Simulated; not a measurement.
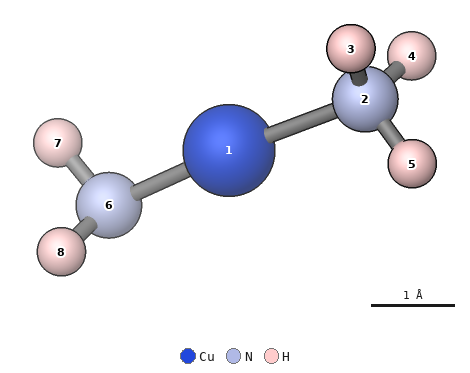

*The structure (ball-and-stick view, seen at a tilt; atoms are numbered from 1 in the order of the input). Sticks mark near contacts.*

CuN2H5: single-point calculation

CuN2H5 (Cu(NH3)(NH2)), computed with RKS PBE0-D4/def2-SVP.

The geometry comes from this level: r2SCAN-D4/def2-TZVP.

## The input
```yaml
crystal:
  periodic: [false, false, false]
  atoms:
    - {symbol: Cu, position_ang: [0.000078, -0.062714, -0.323514]}
    - {symbol: N, position_ang: [-0.002837, -0.008930, 1.604572]}
    - {symbol: H, position_ang: [0.049558, 0.944173, 1.955319]}
    - {symbol: H, position_ang: [0.787998, -0.520771, 1.989647]}
    - {symbol: H, position_ang: [-0.849373, -0.428084, 1.983190]}
    - {symbol: N, position_ang: [0.000354, -0.280948, -2.122057]}
    - {symbol: H, position_ang: [0.813254, 0.168007, -2.542214]}
    - {symbol: H, position_ang: [-0.799030, 0.189288, -2.544932]}
basis:
  gaussian: {orbitals: def2-SVP, initial_orbitals: start.molden}
hamiltonian: {xc: pbe0, dispersion: d4}
output: {orbitals: {seedname: orbitals}}
```

Run on 4 threads of Arm Neoverse V1, 23 GiB of memory available, shared host.

Launch command:
```bash
dft run in.yaml --threads 4 --pin off --events-out ev --progress --plain --max-ram 3916MiB
```

## Output
```
Functional definition: PBE0
  name "PBE0"
  cite "Adamo & Barone, J. Chem. Phys. 110, 6158 (1999) doi:10.1063/1.478522"
  cite "Perdew, Burke & Ernzerhof, Phys. Rev. Lett. 77, 3865 (1996) doi:10.1103/PhysRevLett.77.3865"
  parent pbe
  parameter a = 0.25
  parameter kappa = 0.804
  parameter beta = 0.06672455060314922
  exchange = (1 - a)*pbe_x(kappa = kappa, mu = beta*pi^2/3) + a*exact_x
  correlation = pbe_c(beta = beta)
895 factors; integrals over basis functions are off by at most 9.9e-4 eV
mean field evaluation 1: about -47683.2844 eV, gradient 1.5e1 eV
mean field evaluation 2: about -47683.7331 eV, gradient 6.5e-1 eV
mean field evaluation 4: about -47683.9586 eV, gradient 3.9e-3 eV
mean field evaluation 8: about -47671.9534 eV, gradient 7.8e1 eV
mean field evaluation 16: about -47683.9564 eV, gradient 8.3e-1 eV
mean field -47683.95857869 eV, -1752.3531564189 hartree, gradient 5.0e-5 eV, S^2 0.000000; 1 other end points of the search recorded, 0 dependent functions left out
reference -47683.95862149 eV, -1752.3531579918 hartree; 24, 24 occupied and 60, 60 virtual orbitals, 895 factors
Total energy: -47684.04365320 eV, -1752.3562828494 hartree
```

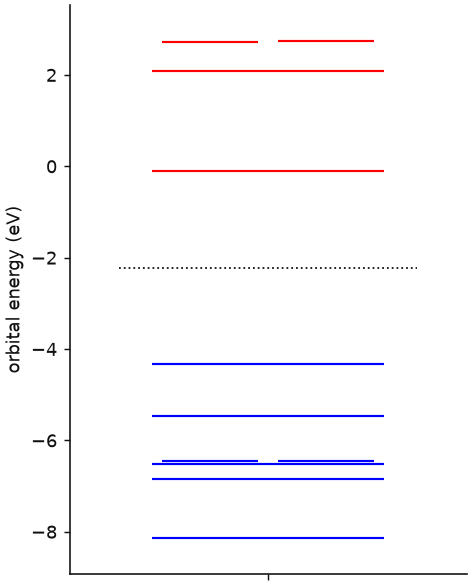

*Orbital energies near the frontier; the dotted line parts filled from empty levels, and levels within 0.02 eV of each other stand side by side.*

Highest filled −4.33 eV, lowest empty −0.10 eV, 4.23 eV apart.

## Key numbers

- outcome: converged
- total energy: −47684.0437 eV
- mean-field energy: −47683.9586 eV
- dispersion energy: −0.0850 eV
- SCF solution under orbital rotations: stable
- HOMO: −4.33 eV
- LUMO: −0.10 eV
- wall time: 1.1 s (CPU time 4 s)
- peak memory: 0.15 GiB
